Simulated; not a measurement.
# NaVS₂: which moments are parallel?

NaVS₂ in the trigonal space group P3̄m1. Collinear spins, LDA+U. Red arrows stand for moments up, blue ones for moments down; the arrows' direction in space is only a way to draw them. Other atoms are drawn small. Thin lines mark a cell that repeats in the calculation.

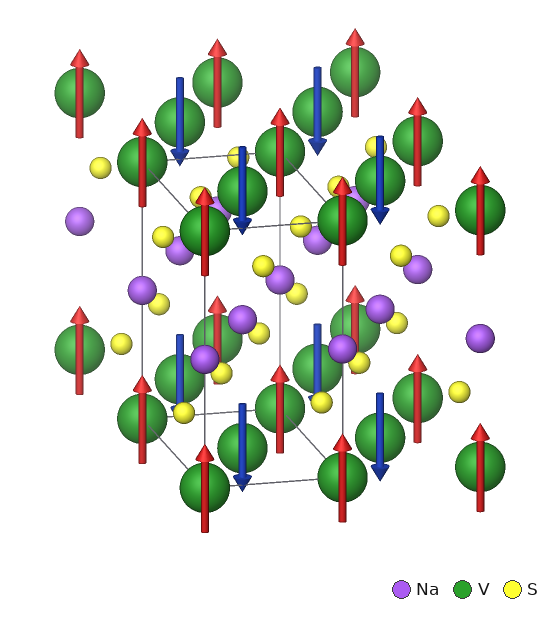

The V atoms carry 1.78 μB each, as the program attributes them to the atoms. Counted once each, as many moments point up as down, so the order is antiferromagnetic; the picture shows some atoms more than once. Seen from any one V atom, of the 6 V at 3.55 Å, 2 are parallel and 4 antiparallel; of the 6 V at 6.15 Å, 2 are parallel and 4 antiparallel; both V at 6.69 Å are parallel. One run doesn't tell whether another order has a lower energy.

Run time: 100 s on 2 threads of Arm Neoverse V1, shared host (SCF, LDA+U, spin-polarised, NaVS2, 8 atoms, k-mesh 10×5×6, cutoff 420 eV).
